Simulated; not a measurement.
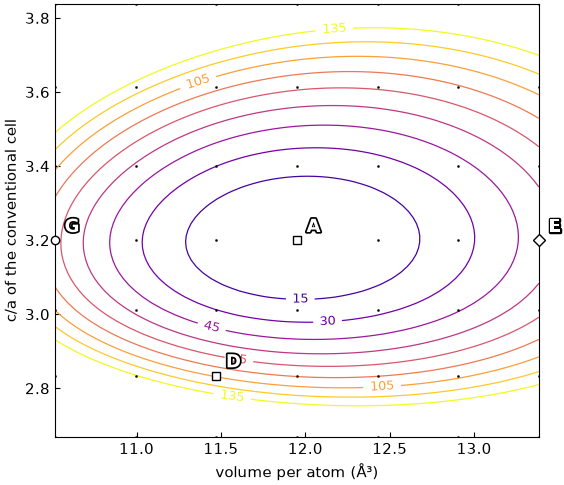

MgO (P6_3mc, No. 186; 8 atoms in the cell). The energy is mapped over volume and the cell's shape. First axis: volume per atom. Second axis: c/a of the conventional cell. Nothing is relaxed (fractional coordinates fixed). The grid has 7 × 7 points. Points are written as (first, second). Energies: meV/atom, counted from the lowest grid point. Theory: DFT PBEsol, scalar-relativistic, plane waves, PAW. Settings: cutoff 520 eV, k-mesh 9×9×4 in the order of the run's cell vectors, gaussian smearing 0.05 eV, no spin polarisation.

The picture shows contour lines labelled in meV/atom (none above 135), dots at the grid points, lettered points. Between grid points the surface is interpolated.

Is E the lowest point of the computed grid?

No. E lies 53 meV/atom above the lowest grid point, which is at (11.95 Å³, 3.200).

Rank the lettered points by energy, lowest first.

A (0 meV/atom), E (53 meV/atom), G (79 meV/atom), D (103 meV/atom).

PAW datasets: the set soft_1.

The run behind this (8 atoms in its input) took 12 min (wall time) on 2 threads of Arm Neoverse N1. Command: `dft run input.yaml --threads 2 --pin off --max-ram 4096MiB --backend cpu --events-out ev --progress --plain --runs-dir out`. The host was shared, and the program was a development build.
